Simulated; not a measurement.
# C2H6AlCl: one molecule under many settings, part 2 of 2

Gaussian basis; the settings change from run to run. Earlier steps stand in the parts before.

### 7 PBE0-DH/def2-mTZVPP

This run has atoms shaken by 0.15 Å.

in.yaml reads:

```yaml
crystal:
  periodic: [false, false, false]
  atoms:
    - {symbol: Al, position_ang: [-0.319003, 0.763119, -0.805970]}
    - {symbol: C, position_ang: [-0.322742, -0.940106, 0.593414]}
    - {symbol: C, position_ang: [1.017556, -0.815696, 0.114846]}
    - {symbol: Cl, position_ang: [0.381778, 2.316389, 0.792262]}
    - {symbol: H, position_ang: [0.218545, 1.077810, -1.931046]}
    - {symbol: H, position_ang: [-1.844009, 0.620134, -0.575985]}
    - {symbol: H, position_ang: [-1.039379, -1.885096, 0.703747]}
    - {symbol: H, position_ang: [-0.297824, -0.386722, 1.766473]}
    - {symbol: H, position_ang: [1.247658, -1.170251, -0.414038]}
    - {symbol: H, position_ang: [1.649367, 0.013484, 0.237885]}
basis:
  gaussian: {orbitals: def2-mTZVPP}
hamiltonian: {xc: {name: PBE0-DH}}
```

Run with:

```sh
$ dft run in.yaml --threads 2 --pin off --events-out ev --progress --plain --max-ram 4352MiB
```

Log, shortened:

```text
Functional definition: PBE0-DH
  name "PBE0-DH"
  cite "Brémond & Adamo, J. Chem. Phys. 135, 024106 (2011) doi:10.1063/1.3604569"
  cite "Perdew, Burke & Ernzerhof, Phys. Rev. Lett. 77, 3865 (1996) doi:10.1103/PhysRevLett.77.3865"
[...]
1072 factors; integrals over basis functions are off by at most 1.6e-3 eV
[...]
mean field -21269.23490473 eV, -781.6299659436 hartree, gradient 2.1e-6 eV, S^2 0.000000; 0 other end points of the search recorded, 0 dependent functions left out
12 core orbitals not correlated: weight in the atoms' cores, before any rotation towards them, 1.000 or more for the frozen orbitals, at most 0.000 for the correlated occupied ones
reference -21269.23492651 eV, -781.6299667439 hartree; 12, 12 occupied and 93, 93 virtual orbitals, 1072 factors
second order -18.09853013 eV of doubles, -0.00000000 eV of singles
Total energy: -21271.49724277 eV, -781.7131053332 hartree
```

Run time: 3.2 s. Hardware: 2 threads of Arm Neoverse V1, shared host.

### 8 B3LYP5/cc-pVTZ

This run has charge -1, multiplicity 2, restricted open-shell orbitals.

in.yaml reads:

```yaml
crystal:
  periodic: [false, false, false]
  atoms:
    - {symbol: Al, position_ang: [-0.535602, 1.032543, -0.727837]}
    - {symbol: C, position_ang: [-0.202346, -0.917789, 0.791970]}
    - {symbol: C, position_ang: [0.953754, -0.775136, 0.131937]}
    - {symbol: Cl, position_ang: [0.054517, 2.563401, 0.632063]}
    - {symbol: H, position_ang: [0.331626, 0.885701, -2.044795]}
    - {symbol: H, position_ang: [-2.056113, 0.592469, -0.678348]}
    - {symbol: H, position_ang: [-0.942573, -1.649505, 0.490052]}
    - {symbol: H, position_ang: [-0.423274, -0.330087, 1.677535]}
    - {symbol: H, position_ang: [1.194976, -1.385747, -0.730302]}
    - {symbol: H, position_ang: [1.708034, -0.067050, 0.460725]}
basis:
  gaussian: {orbitals: cc-pVTZ}
total_charge: -1
magnetization: {spin_polarized: false, initial_magnetization: 1}
hamiltonian: {xc: {name: B3LYP5}}
output: {forces: true}
```

Launched as before.

Log, shortened:

```text
Functional definition: B3LYP5
  name "B3LYP5"
  cite "Stephens, Devlin, Chabalowski & Frisch, J. Phys. Chem. 98, 11623 (1994) doi:10.1021/j100096a001"
  cite "Becke, Phys. Rev. A 38, 3098 (1988) doi:10.1103/PhysRevA.38.3098"
  cite "Lee, Yang & Parr, Phys. Rev. B 37, 785 (1988) doi:10.1103/PhysRevB.37.785"
  cite "Vosko, Wilk & Nusair, Can. J. Phys. 58, 1200 (1980) doi:10.1139/p80-159"
[...]
1261 factors; their error is unknown
[...]
mean field -21289.74853210 eV, -782.3838278449 hartree, gradient 7.8e-6 eV, S^2 0.750000; 7 other end points of the search recorded, 0 dependent functions left out
[...]
reference -21289.74882464 eV, -782.3838385956 hartree; 25, 24 occupied and 187, 188 virtual orbitals, 1261 factors
Total energy: -21289.74882464 eV, -782.3838385956 hartree
Atom 0 at    -0.535602     1.032543    -0.727837 Å, force     0.726205    -2.644667     0.702959 eV/Å
Atom 1 at    -0.202346    -0.917789     0.791970 Å, force    -4.475861     0.105405     2.171900 eV/Å
Atom 2 at     0.953754    -0.775136     0.131937 Å, force     4.030432     1.155521    -2.682132 eV/Å
Atom 3 at     0.054517     2.563401     0.632063 Å, force     0.111012     0.964601     0.401802 eV/Å
Atom 4 at     0.331626     0.885701    -2.044795 Å, force    -0.227153     0.545155    -0.567854 eV/Å
Atom 5 at    -2.056113     0.592469    -0.678348 Å, force    -0.472724     0.516815    -0.427328 eV/Å
Atom 6 at    -0.942573    -1.649505     0.490052 Å, force    -0.027993    -0.023831     0.198933 eV/Å
Atom 7 at    -0.423274    -0.330087     1.677535 Å, force    -0.031103    -0.323629     0.123154 eV/Å
Atom 8 at     1.194976    -1.385747    -0.730302 Å, force     0.187439     0.002692     0.075809 eV/Å
Atom 9 at     1.708034    -0.067050     0.460725 Å, force     0.179746    -0.298063     0.002756 eV/Å
Dipole moment:    -0.027028     0.448600     0.048843 e Å
```

Wall time 23 s (2 threads of Arm Neoverse V1, shared host); peak memory 0.8 GiB.

Largest force 4.977 eV/Å.

### 9 r2SCAN50/def2-mTZVP

Set apart from the defaults: coordinates scaled by 1.12, a grid of angular degree 11, D3(BJ) with three-body dispersion.

in.yaml reads:

```yaml
crystal:
  periodic: [false, false, false]
  atoms:
    - {symbol: Al, position_ang: [-0.599875, 1.156448, -0.815178]}
    - {symbol: C, position_ang: [-0.226628, -1.027924, 0.887007]}
    - {symbol: C, position_ang: [1.068205, -0.868152, 0.147770]}
    - {symbol: Cl, position_ang: [0.061059, 2.871009, 0.707910]}
    - {symbol: H, position_ang: [0.371422, 0.991985, -2.290170]}
    - {symbol: H, position_ang: [-2.302847, 0.663566, -0.759750]}
    - {symbol: H, position_ang: [-1.055681, -1.847446, 0.548858]}
    - {symbol: H, position_ang: [-0.474067, -0.369697, 1.878839]}
    - {symbol: H, position_ang: [1.338373, -1.552037, -0.817938]}
    - {symbol: H, position_ang: [1.912998, -0.075097, 0.516012]}
basis:
  gaussian: {orbitals: def2-mTZVP, final_grid: {core_spheres: 5, valence_spheres: 4, degree: 11}}
hamiltonian: {xc: {name: r2SCAN50}, dispersion: d3bjatm}
```

Same command.

Log, shortened:

```text
Functional definition: r2SCAN50
  name "r2SCAN50"
  cite "Bursch, Neugebauer, Ehlert & Grimme, J. Chem. Phys. 156, 134105 (2022) doi:10.1063/5.0086040"
  cite "Furness, Kaplan, Ning, Perdew & Sun, J. Phys. Chem. Lett. 11, 8208 (2020) doi:10.1021/acs.jpclett.0c02405"
  cite "Furness, Kaplan, Ning, Perdew & Sun, J. Phys. Chem. Lett. 11, 9248 (2020) doi:10.1021/acs.jpclett.0c03077"
  parent r2scan
[...]
949 factors; integrals over basis functions are off by at most 1.1e-3 eV
[...]
mean field -21286.69900986 eV, -782.2717599696 hartree, gradient 6.2e-6 eV, S^2 0.000000; 0 other end points of the search recorded, 0 dependent functions left out
reference -21286.69901570 eV, -782.2717601843 hartree; 24, 24 occupied and 76, 76 virtual orbitals, 949 factors
Total energy: -21286.77863625 eV, -782.2746861855 hartree
```

It took 1.6 s on 2 threads of Arm Neoverse V1, shared host.

### 10 LC-wPBE/def2-TZVP

This run has charge -1, multiplicity 2, atoms shaken by 0.03 Å, a point charge of 2.00 e beside it.

in.yaml reads:

```yaml
crystal:
  periodic: [false, false, false]
  atoms:
    - {symbol: Al, position_ang: [-0.556491, 0.999992, -0.746261]}
    - {symbol: C, position_ang: [-0.215465, -0.938321, 0.742638]}
    - {symbol: C, position_ang: [0.963329, -0.835887, 0.093176]}
    - {symbol: Cl, position_ang: [0.084155, 2.547979, 0.673355]}
    - {symbol: H, position_ang: [0.360125, 0.926032, -2.042963]}
    - {symbol: H, position_ang: [-2.102560, 0.647485, -0.687691]}
    - {symbol: H, position_ang: [-0.928362, -1.709820, 0.460832]}
    - {symbol: H, position_ang: [-0.421960, -0.368513, 1.638806]}
    - {symbol: H, position_ang: [1.198538, -1.392582, -0.765248]}
    - {symbol: H, position_ang: [1.709149, 0.010744, 0.473318]}
basis:
  gaussian: {orbitals: def2-TZVP, point_charges: [{charge: 2.00, position_ang: [4.821, -0.987, -0.804]}]}
total_charge: -1
magnetization: {spin_polarized: true, initial_magnetization: 1}
hamiltonian: {xc: {name: LC-wPBE}}
output: {forces: true}
```

Same command.

Log, shortened:

```text
Functional definition: LC-wPBE
  name "LC-wPBE"
  cite "Vydrov & Scuseria, J. Chem. Phys. 125, 234109 (2006) doi:10.1063/1.2409292"
  cite "Heyd & Scuseria, J. Chem. Phys. 120, 7274 (2004) doi:10.1063/1.1668634"
  cite "Ernzerhof & Perdew, J. Chem. Phys. 109, 3313 (1998) doi:10.1063/1.476928"
  cite "Perdew, Burke & Ernzerhof, Phys. Rev. Lett. 77, 3865 (1996) doi:10.1103/PhysRevLett.77.3865"
  parent pbe
[...]
1139 factors; their error is unknown
392 factors; integrals over basis functions are off by at most 2.1e-5 eV
[...]
mean field -21292.80681702 eV, -782.4962177428 hartree, gradient 1.1e-5 eV, S^2 0.763666; 2 other end points of the search recorded, 0 dependent functions left out
[...]
reference -21292.80681703 eV, -782.4962177432 hartree; 25, 24 occupied and 147, 148 virtual orbitals, 1139 factors
Total energy: -21292.80681703 eV, -782.4962177432 hartree
Atom 0 at    -0.556491     0.999992    -0.746261 Å, force     0.333841    -0.857613     1.296459 eV/Å
Atom 1 at    -0.215465    -0.938321     0.742638 Å, force    -2.032220    -0.127929     0.536958 eV/Å
Atom 2 at     0.963329    -0.835887     0.093176 Å, force     4.600456     3.188569     0.652790 eV/Å
Atom 3 at     0.084155     2.547979     0.673355 Å, force    -0.030583    -0.352107    -0.472889 eV/Å
Atom 4 at     0.360125     0.926032    -2.042963 Å, force     0.028068     0.130821    -0.193132 eV/Å
Atom 5 at    -2.102560     0.647485    -0.687691 Å, force     0.054893     0.267861    -0.318949 eV/Å
Atom 6 at    -0.928362    -1.709820     0.460832 Å, force     0.057764     0.074268     0.205426 eV/Å
Atom 7 at    -0.421960    -0.368513     1.638806 Å, force    -0.002055    -0.086606     0.096386 eV/Å
Atom 8 at     1.198538    -1.392582    -0.765248 Å, force     0.478208    -0.456532    -1.212112 eV/Å
Atom 9 at     1.709149     0.010744     0.473318 Å, force    -1.107785    -1.955875    -1.215257 eV/Å
Dipole moment:    -1.420388     0.749113     0.210480 e Å
```

Wall time 15 s (2 threads of Arm Neoverse V1, shared host); peak memory 0.54 GiB.

Largest force 5.635 eV/Å, ⟨S²⟩ 0.764.

### 11 All runs side by side

```
              level  charge  multiplicity              geometry  functions  energy (eV)   time
  rPW86-PBE/cc-pVDZ       1             2                scaled         94   -21303.706    7 s
    CAM-B3LYP/6-31G       0             3                shaken         56   -21281.713  3.4 s
  PBE0-DH/def2-SVPD       0             1                scaled        139   -21273.387   37 s
wB97X-V/aug-cc-pVDZ       0             1               relaxed        154   -21289.148   12 s
LC-wPBE/def2-mTZVPP       0             1                shaken        117   -21286.036    4 s
PBE0-DH/def2-mTZVPP       0             1                shaken        117   -21271.497  3.2 s
     B3LYP5/cc-pVTZ      -1             2               relaxed        212   -21289.749   23 s
r2SCAN50/def2-mTZVP       0             1                scaled        100   -21286.779  1.6 s
  LC-wPBE/def2-TZVP      -1             2  shaken, point charge        172   -21292.807   15 s
```

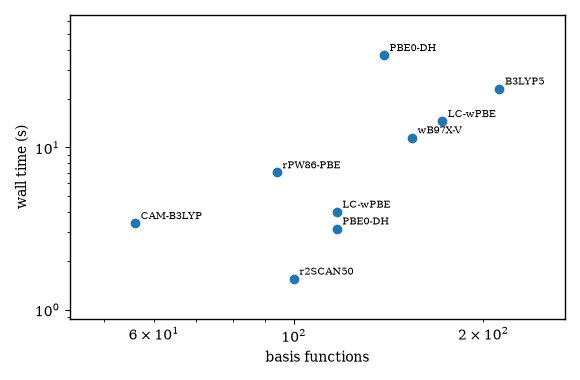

Wall time against the number of basis functions (shared host).

### 12 Outcome

This closing draws on all 2 parts.

```
quantity                       value
    runs                           9
quickest  r2SCAN50/def2-mTZVP, 1.6 s
 slowest     PBE0-DH/def2-SVPD, 37 s
```

The runs differ in state or geometry as well as level, so their energies can't be set against each other. PBE0-DH/def2-SVPD took 24 times as long as r2SCAN50/def2-mTZVP. The jobs differ in tasks and options as well as level.
